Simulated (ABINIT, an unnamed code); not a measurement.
# TiO2 (Anatase): G0W0 with ABINIT, start to end

Wanted: ground state, empty states, screening and self-energy for TiO2 (Anatase).

Program: ABINIT 10.8.3. Level of theory: PBE and many-body steps on it, plane waves. Results are calculated unless marked as measured.

**The experiments to reproduce.**

- Gap 3.15 eV: indirect optical gap from Tauc plot; UV-Vis absorption, Tauc plot; 300 K; film (hydrothermal mesoporous TiO2 film, mainly anatase) (“Preparation of Carbon Nanotube/TiO2 Mesoporous Hybrid Photoanode with Iron Pyrite (FeS2) Thin Films Counter Electrodes for Dye-Sensitized Solar Cell”, 2016, pmc:4886676).

- Gap 3.17 eV: gap from valence band edge and flat band potential; valence-band XPS and Mott-Schottky plots; film (“Enhancement of Titania Photoanode Performance by Sandwiching Copper between Two Titania Layers”, 2020, pmc:7579609).

- Gap 3.28 eV: indirect optical gap from Tauc plot; spectroscopic ellipsometry, Tauc plot; film (polycrystalline sol-gel film on silicon, annealed at 600 °C) (“Demonstration of the Optical Isotropy of TiO2 Thin Films Prepared by the Sol–Gel Method”, 2024, pmc:11277656).

- Gap 3.18 ± 0.03 eV: direct optical gap from Kubelka-Munk plot; UV-Vis diffuse reflectance; 300 K; powder (“Effect of Ethylene Glycol: Citric Acid Molar Ratio and pH on the Morphology, Vibrational, Optical and Electronic Properties of TiO2 and CuO Powders Synthesized by Pechini Method”, 2022, pmc:9369947).

- Gap 3.98 eV: direct quasiparticle gap around Gamma; experiment quoted from earlier work; bulk crystal (anatase, value from earlier experiment) (quoted in “Giant exciton Mott density in anatase TiO2”, 2020, arxiv:2007.10051).

This is a selection; 13 further reports are not listed.

Most raw output is cut from this account.

**1. Starting point**

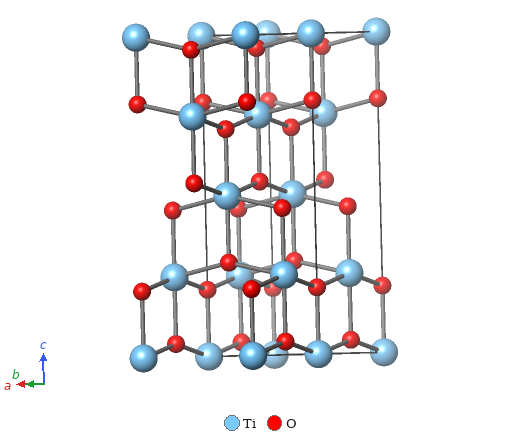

The cell as given, from a free direction (titanium blue, oxygen red). 1×2×1 cells are drawn. This picture shows the conventional cell, with its axes. Some periodic images of atoms are drawn too.

As a file:

```cif
data_structure
_symmetry_space_group_name_H-M 'P 1'
_symmetry_Int_Tables_number 1
_cell_length_a 5.4582
_cell_length_b 5.4582
_cell_length_c 5.4582
_cell_angle_alpha 139.435
_cell_angle_beta 139.435
_cell_angle_gamma 58.713
_cell_volume 68.13
loop_
_atom_site_label
_atom_site_type_symbol
_atom_site_fract_x
_atom_site_fract_y
_atom_site_fract_z
_atom_site_occupancy
Ti1 Ti 0.00000 0.00000 0.00000 1
Ti2 Ti 0.75000 0.25000 0.50000 1
O3 O 0.20810 0.20810 0.00000 1
O4 O 0.95810 0.45810 0.50000 1
O5 O 0.54190 0.04190 0.50000 1
O6 O 0.79190 0.79190 0.00000 1
```

The cell and positions come from the Crystallography Open Database and are kept as given unless a step says otherwise.

**2. Ground state**

This step: ABINIT 10.8.3; DFT, PBE, plane waves, norm-conserving pseudopotentials.

The ground-state density comes first.

run.abi reads:

```
acell 3*1.0 Angstrom
rprim 
  -1.892100000000 1.892100000000 4.757300000000
  1.892100000000 -1.892100000000 4.757300000000
  1.892100000000 1.892100000000 -4.757300000000
ntypat 2
znucl 22 8
natom 6
typat 1 1 2 2 2 2
xred 
  0.000000000000 0.000000000000 0.000000000000
  0.750000000000 0.250000000000 0.500000000000
  0.208100000000 0.208100000000 0.000000000000
  0.958100000000 0.458100000000 0.500000000000
  0.541900000000 0.041900000000 0.500000000000
  0.791900000000 0.791900000000 0.000000000000
pp_dirpath "pseudos"
pseudos "Ti.upf, O.upf"
ecut 38
ngkpt 8 8 8
nshiftk 1
shiftk 0 0 0
kptopt 1
chksymbreak 0
nband 31
occopt 1
tolvrs 1e-10
nstep 60
prtwf 0
optforces 0
optstress 0
indata_prefix "in"
outdata_prefix "out"
tmpdata_prefix "tmp"
```

Run with:

```
> OMP_NUM_THREADS=1 mpirun -n 4 abinit run.abi > log
```

Run time: 3.1 min. Hardware: 4 MPI ranks of Arm Neoverse V2, shared host; peak memory 0.65 GiB.

This step gave:

* total energy: -5040.0099 eV
* gap: 2.186 eV
* k of the valence top: -0.375, 0.375, 0
* k of the conduction bottom: 0, 0, 0
* least direct gap: 2.492 eV

The gap is indirect, with the least direct gap 0.31 eV higher.

**3. Bands along the symmetry lines**

The cheap functional maps the bands first; the places of the edges decide which points the dearer methods must see.

run.abi reads:

```
acell 3*1.0 Angstrom
rprim 
  -1.892100000000 1.892100000000 4.757300000000
  1.892100000000 -1.892100000000 4.757300000000
  1.892100000000 1.892100000000 -4.757300000000
ntypat 2
znucl 22 8
natom 6
typat 1 1 2 2 2 2
xred 
  0.000000000000 0.000000000000 0.000000000000
  0.750000000000 0.250000000000 0.500000000000
  0.208100000000 0.208100000000 0.000000000000
  0.958100000000 0.458100000000 0.500000000000
  0.541900000000 0.041900000000 0.500000000000
  0.791900000000 0.791900000000 0.000000000000
pp_dirpath "pseudos"
pseudos "Ti.upf, O.upf"
ecut 38
iscf -2
irdden 1
kptopt 0
nkpt 76
kpt 
  0.00000000 0.00000000 0.00000000
  0.00000000 0.00000000 0.06250000
  0.00000000 0.00000000 0.12500000
  0.00000000 0.00000000 0.18750000
  0.00000000 0.00000000 0.25000000
  0.00000000 0.00000000 0.31250000
  0.00000000 0.00000000 0.37500000
  0.00000000 0.00000000 0.43750000
  0.00000000 0.00000000 0.50000000
  0.03125000 0.03125000 0.46875000
  0.06250000 0.06250000 0.43750000
  0.09375000 0.09375000 0.40625000
  0.12500000 0.12500000 0.37500000
  0.15625000 0.15625000 0.34375000
  0.18750000 0.18750000 0.31250000
  0.21875000 0.21875000 0.28125000
  0.25000000 0.25000000 0.25000000
  0.21875000 0.28125000 0.21875000
  0.18750000 0.31250000 0.18750000
  0.15625000 0.34375000 0.15625000
  0.12500000 0.37500000 0.12500000
  0.09375000 0.40625000 0.09375000
  0.06250000 0.43750000 0.06250000
  0.03125000 0.46875000 0.03125000
  0.00000000 0.50000000 0.00000000
  0.00000000 0.43750000 0.00000000
  0.00000000 0.37500000 0.00000000
  0.00000000 0.31250000 0.00000000
  0.00000000 0.25000000 0.00000000
  0.00000000 0.18750000 0.00000000
  0.00000000 0.12500000 0.00000000
  0.00000000 0.06250000 0.00000000
  0.00000000 0.00000000 0.00000000
  0.06250000 0.06250000 -0.06250000
  0.12500000 0.12500000 -0.12500000
  0.18750000 0.18750000 -0.18750000
  0.25000000 0.25000000 -0.25000000
  0.31250000 0.31250000 -0.31250000
  0.37500000 0.37500000 -0.37500000
  0.43750000 0.43750000 -0.43750000
  0.50000000 0.50000000 -0.50000000
  0.47369330 0.52630670 -0.47369330
  0.44738660 0.55261340 -0.44738660
  0.42107990 0.57892010 -0.42107990
  0.39477321 0.60522679 -0.39477321
  0.36846651 0.63153349 -0.36846651
  0.34215981 0.65784019 -0.34215981
  0.31585311 0.68414689 -0.31585311
  0.28954641 0.71045359 -0.28954641
  -0.28954641 0.28954641 0.28954641
  -0.25335311 0.25335311 0.25335311
  -0.21715981 0.21715981 0.21715981
  -0.18096651 0.18096651 0.18096651
  -0.14477320 0.14477320 0.14477320
  -0.10857990 0.10857990 0.10857990
  -0.07238660 0.07238660 0.07238660
  -0.03619330 0.03619330 0.03619330
  0.00000000 0.00000000 0.00000000
  0.00000000 0.00000000 0.50000000
  -0.00988660 0.00988660 0.50000000
  -0.01977321 0.01977321 0.50000000
  -0.02965981 0.02965981 0.50000000
  -0.03954642 0.03954642 0.50000000
  -0.04943302 0.04943302 0.50000000
  -0.05931962 0.05931962 0.50000000
  -0.06920623 0.06920623 0.50000000
  -0.07909283 0.07909283 0.50000000
  0.50000000 0.50000000 -0.07909283
  0.50000000 0.50000000 -0.13170623
  0.50000000 0.50000000 -0.18431962
  0.50000000 0.50000000 -0.23693302
  0.50000000 0.50000000 -0.28954642
  0.50000000 0.50000000 -0.34215981
  0.50000000 0.50000000 -0.39477321
  0.50000000 0.50000000 -0.44738660
  0.50000000 0.50000000 -0.50000000
istwfk *1
nband 31
nbdbuf 2
tolwfr 1e-08
nstep 40
prtwf 0
prtvol 0
indata_prefix "in"
outdata_prefix "out"
tmpdata_prefix "tmp"
```

The job ended after 2.4 min (4 MPI ranks; peak memory 0.5 GiB).

Numbers from this step:

| Property | Result |
| --- | --- |
| gap | 2.141 eV |
| k of the valence top | 0, 0, 0.4375 |
| k of the conduction bottom | 0, 0, 0 |
| least direct gap | 2.492 eV |

The gap is 2.141 eV, −0.045 eV from the run before at this level.

Electronic bands along the path, in eV, zero at the top of the highest filled band:

```tsv
point	band 21	band 22	band 23	band 24	band 25	band 26	band 27	band 28
Γ	-0.78	-0.78	-0.48	-0.48	2.14	2.89	4.02	4.02
X	-2.07	-2.07	-0.05	-0.05	3.38	3.38	3.85	3.85
P	-1.60	-1.60	-0.24	-0.24	3.61	3.61	3.64	3.64
N	-1.96	-0.95	-0.86	-0.65	3.27	3.58	3.60	3.70
Γ	-0.78	-0.78	-0.48	-0.48	2.14	2.89	4.02	4.02
M	-1.27	-1.27	-0.14	-0.14	2.50	2.50	3.81	3.81
S	-1.20	-0.94	-0.91	-0.84	3.24	3.52	3.60	3.66
jump to S0	-1.20	-0.94	-0.91	-0.84	3.24	3.52	3.60	3.66
Γ	-0.78	-0.78	-0.48	-0.48	2.14	2.89	4.02	4.02
jump to X	-2.07	-2.07	-0.05	-0.05	3.38	3.38	3.85	3.85
R	-1.91	-1.91	-0.09	-0.09	3.35	3.35	3.79	3.79
jump to G	-1.91	-1.91	-0.09	-0.09	3.35	3.35	3.79	3.79
M	-1.27	-1.27	-0.14	-0.14	2.50	2.50	3.81	3.81
```

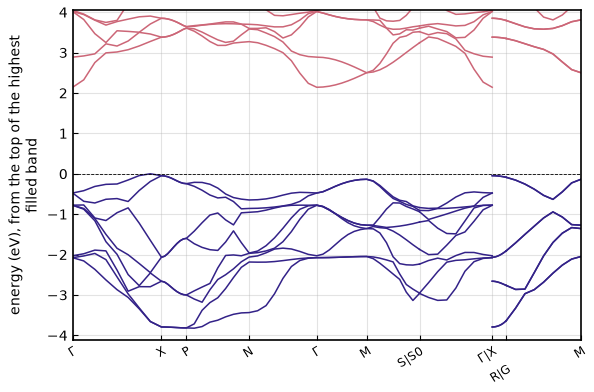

Electronic bands along the path; lines of filled and empty bands in two colours.

**4. Empty states on the mesh, 4×4×4 mesh, 249 bands**

The sums over transitions need many empty states on a uniform mesh; this step solves for them.

run.abi reads:

```
acell 3*1.0 Angstrom
rprim 
  -1.892100000000 1.892100000000 4.757300000000
  1.892100000000 -1.892100000000 4.757300000000
  1.892100000000 1.892100000000 -4.757300000000
ntypat 2
znucl 22 8
natom 6
typat 1 1 2 2 2 2
xred 
  0.000000000000 0.000000000000 0.000000000000
  0.750000000000 0.250000000000 0.500000000000
  0.208100000000 0.208100000000 0.000000000000
  0.958100000000 0.458100000000 0.500000000000
  0.541900000000 0.041900000000 0.500000000000
  0.791900000000 0.791900000000 0.000000000000
pp_dirpath "pseudos"
pseudos "Ti.upf, O.upf"
ecut 38
ngkpt 4 4 4
nshiftk 1
shiftk 0 0 0
kptopt 1
chksymbreak 0
iscf -2
irdden 1
istwfk *1
nband 249
nbdbuf 22
tolwfr 1e-09
nstep 60
prtvol 0
indata_prefix "in"
outdata_prefix "out"
tmpdata_prefix "tmp"
```

The job ended after 3.6 min (4 MPI ranks; peak memory 0.63 GiB).

Numbers from this step:

- gap: 2.189 eV
- k of the valence top: 0.5, 0.5, 0
- k of the conduction bottom: 0, 0, 0
- least direct gap: 2.492 eV
- k points computed: 13
- lowest point of the top converged band, above the valence top: 109.4788 eV

On this mesh the gap is 2.189 eV.

**5. Screening, 4×4×4 mesh, 106 bands, screening to 141.5 eV**

The RPA dielectric matrix is built and inverted for each q.

This step: RPA screening on PBE, plane waves, norm-conserving pseudopotentials.

Changes to run.abi since step 4:

```diff
@@ -24,10 +24,11 @@
 chksymbreak 0
-iscf -2
-irdden 1
 istwfk *1
-nband 249
-nbdbuf 22
-tolwfr 1e-09
-nstep 60
-prtvol 0
+occopt 1
+irdwfk 1
+optdriver 3
+nband 106
+ecuteps 5.2
+inclvkb 2
+awtr 1
+symchi 1
 indata_prefix "in"
```

Wall time 17 min (4 MPI ranks); peak memory 14 GiB; 67 min of CPU time.

This step gave:

- ε∞ with local fields, on this mesh, along the program's q direction: 6.665
- the same without local fields: 7.037
- plasma frequency: 31.17 eV
- plane waves in the screening matrix: 269

Local fields lower ε∞ by 5 %.

**6. Self-energy, 4×4×4 mesh, 106 bands, screening to 141.5 eV**

The self-energy is evaluated for the states that the input lists, and the levels follow from it, in one-shot runs by the linearised quasiparticle equation.

This step: G0W0 on PBE, plane waves, norm-conserving pseudopotentials.

Changes to run.abi since step 5:

```diff
@@ -27,8 +27,19 @@
 irdwfk 1
-optdriver 3
+optdriver 4
 nband 106
+gwcalctyp 0
+ecutsigx 38
+symsigma 1
+nkptgw 3
+kptgw 
+  0.5000000000 0.5000000000 0.0000000000
+  0.0000000000 0.0000000000 0.0000000000
+  -0.2500000000 -0.2500000000 0.2500000000
+bdgw 
+  23 26
+  23 26
+  23 26
 ecuteps 5.2
-inclvkb 2
-awtr 1
-symchi 1
+irdscr 1
+ppmodel 1
 indata_prefix "in"
```

Elapsed: 42 s, on 4 MPI ranks; peak memory 9.2 GiB.

This step gave:

```yaml
g0w0_gap_on_the_points_computed: 3.714 eV
starting_gap_on_the_mesh: 2.189 eV
k_of_the_valence_top: 0.5, 0.5, 0
k_of_the_conduction_bottom: 0, 0, 0
z_at_the_valence_top: 0.763
z_at_the_conduction_bottom: 0.786
least_direct_g0w0_gap_on_the_computed_points: 4.057 eV
```

The gap on the mesh goes from 2.19 eV to 3.71 eV, a correction of +1.53 eV.

Limits: finite bands, cutoff and mesh. v1 is the top filled band, c1 the lowest empty one. The levels before and after the correction (eV, zero at the valence-band top of each column):

```tsv
	conduction bottom	valence top
Kohn-Sham	2.19	0.00
G0W0	3.71	0.00
```

```tsv
	level	energy (eV)
Kohn-Sham	(0.5 0.5 0) v2-v1	0.000
Kohn-Sham	(0.5 0.5 0) c1-c2	3.429
Kohn-Sham	Γ v2-v1	-0.429
Kohn-Sham	Γ c1	2.189
Kohn-Sham	Γ c2	2.935
G0W0	(0.5 0.5 0) v2-v1	0.000
G0W0	(0.5 0.5 0) c1-c2	5.195
G0W0	Γ v2-v1	-0.507
G0W0	Γ c1	3.714
G0W0	Γ c2	4.656
```

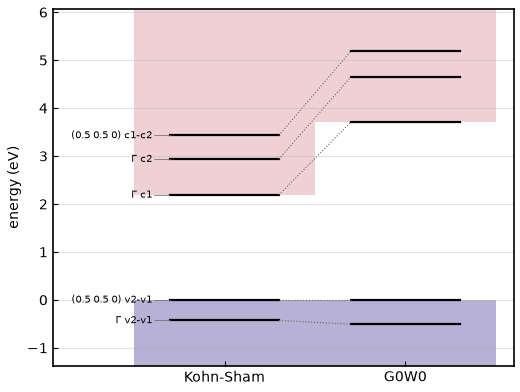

Levels before and after the correction. Shaded: valence and conduction bands.

**7. Where the time went**

Times are wall times on 4 MPI ranks of Arm Neoverse V2, shared host, good to a factor of about two.

```tsv
step	time	share	memory (GiB)
ground state	3.1 min	12 %	0.65
bands along the symmetry lines	2.4 min	9 %	0.5
empty states on the mesh	3.6 min	14 %	0.63
screening	17 min	63 %	14
self-energy	42 s	3 %	9.2
```

**8. Outcome**

```json
{"PBE gap": "2.14 eV, indirect", "G0W0 gap on the mesh": "3.71 eV", "G0W0 gap over the zone (rigid shift)": "3.67 eV", "GW settings": "4×4×4 mesh, 106 bands, screening to 141.5 eV, Godby-Needs plasmon pole", "known limits": "not at the basis limit"}
```

What this shows: G0W0 moves the gap on the mesh from 2.19 eV to 3.71 eV (+1.53 eV), with Z of 0.76 and 0.79 at the edges. The mesh misses the band edges by 0.05 eV in all; a rigid shift gives 3.67 eV for the zone. Local fields lower the RPA ε∞ on this mesh from 7.04 to 6.67. Only 3 of the mesh's irreducible points were corrected, so a valley elsewhere could overtake. The dearest step here is «screening». Against experiment, by G0W0@PBE: the gap of 3.67 eV lies +0.52 eV from the measured 3.15 eV (indirect, 300 K, 2016); the gap of 3.67 eV lies +0.50 eV from the measured 3.17 eV (kind not stated, 2020); the gap of 3.67 eV lies +0.39 eV from the measured 3.28 eV (indirect, 2024); the direct gap of 4.06 eV lies +0.88 eV from the measured 3.18 ± 0.03 eV (direct, 300 K, 2022); the direct gap of 4.06 eV lies +0.08 eV from the measured 3.98 eV (electronic, quoted 2020). An exciton line or allowed optical edge lies below the quasiparticle gap by the binding energy; a forbidden edge can push the onset above it. The calculation has static nuclei and no excitons; a measured gap holds zero-point and thermal motion, which mostly lowers it. Bands and cutoff are finite, so the gap is not at the basis limit. The miss can reach some tenths of an eV and take either sign; the mesh is an error of its own. In the G0W0 run levels were corrected at 3 k points alone, so a gap called «on the mesh» is the least over those, and an edge elsewhere would be missed.

[Paths, hosts, dates, memory and timing lines, banners, echoed tables and standing remarks are left out of the program output.]

[Logs are printed without paths, hosts, clocks, repeated set-up lines and the standing remarks that a program may print on its own settings, such as how far it seeks lower states.]

[Runs of the session that timed out or met a known fault of the program may be left out.]

[Hosts, paths, dates, database ids (printed as entryN), source tags and the programs' standing remarks are cut or masked in the printed files.]

[G0W0 gaps are taken among the corrected bands and points alone; a level outside them can change the order at an edge.]

[Where the unnamed code stands beside ABINIT at settings called matched, ABINIT's density can come from a denser mesh and the files from another edition; pairs whose starting gaps differed by over 0.03 eV were left out, so agreement reads better than it is.]
